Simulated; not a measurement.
# MgS: how the gap follows the volume

MgS in the cubic space group F4̄3m, with a = 5.664 Å. The volume was set and the cell shape and atoms relaxed; bands by the unnamed code with r²SCAN. The gap is that between the band edges, searched over the whole zone.

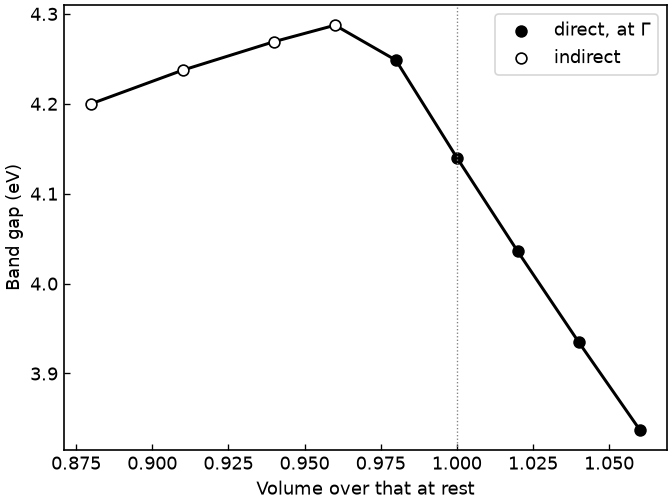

Around the cell at rest the gap narrows as the crystal expands: dE_g/d(ln V) is −5.3 eV, or 89 meV/GPa. Between V/V₀ = 0.96 and 0.98 the gap changes from indirect to direct, because the valleys move at different rates. Gaps from r²SCAN tend to fall short of measured ones. MgS normally takes another structure (Fm3̄m).

Unless a measurement is named, the values are calculated.

Wall times in the study that this comes from, which may hold more runs than are used here (unnamed code, r2SCAN, MgS, 2 atoms, k-mesh 6×6×6, cutoff 500 eV), all on 4 threads of Arm Neoverse V2, shared host:

| run | dense mesh | runs | wall time |
| --- | --- | --- | --- |
| SCF | – | 10 | 0.72 to 1.2 s each |
| cell relaxation | – | 2 | 1.9 s each |
| SCF, dense-mesh levels and bands, from a saved state | 12×12×12 | 4 | 2.2 to 2.6 s each |
| SCF and states at listed k-points, from a saved state | – | 9 | 2.8 to 3.7 s each |
| SCF, dense-mesh levels and bands, from a saved state | 14×14×14 | 5 | 2.4 to 2.6 s each |

Each time is that of one step. Some steps read the files of earlier runs, which need not all be listed here.
